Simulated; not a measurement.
# The band structure of PbSe

Clausthalite (PbSe) in the cubic space group Fm3̄m; a = 6.121 Å. The bands below were taken from a PBE calculation by the program (a plane-wave cutoff of 420 eV and 10 × 10 × 10 k-points). Dots are the computed points. Zero is the top of the valence band.

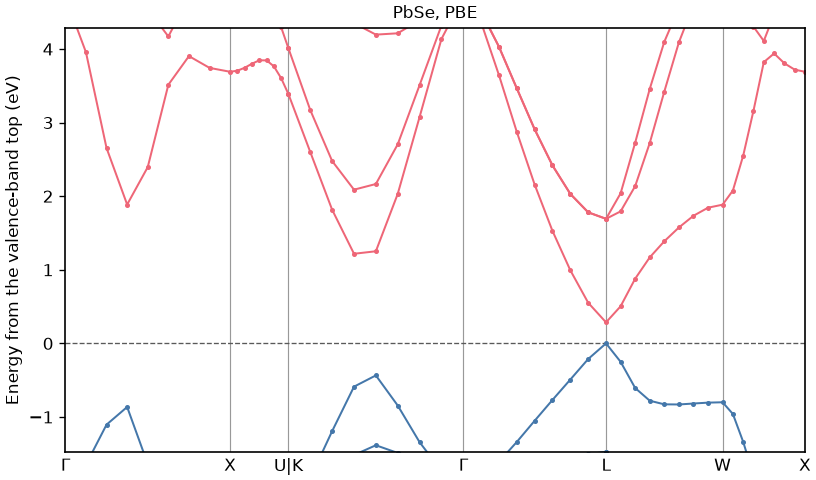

Both band edges lie at L on this path. The smallest gap on the path, 0.29 eV, is a vertical one to within 0.01 eV. No spin–orbit coupling is included, which for Pb changes the bands noticeably.

Measured cost of the runs behind these results (PBE, PbSe, 2 atoms, k-mesh 10×10×10, cutoff 420 eV), all on 4 threads of Intel Xeon 6975P-C (Granite Rapids), shared host:

| run | dense mesh | wall time |
| --- | --- | --- |
| SCF | – | 1.1 s |
| SCF, dense-mesh levels and bands, from a saved state | 16×16×16 | 2 s |
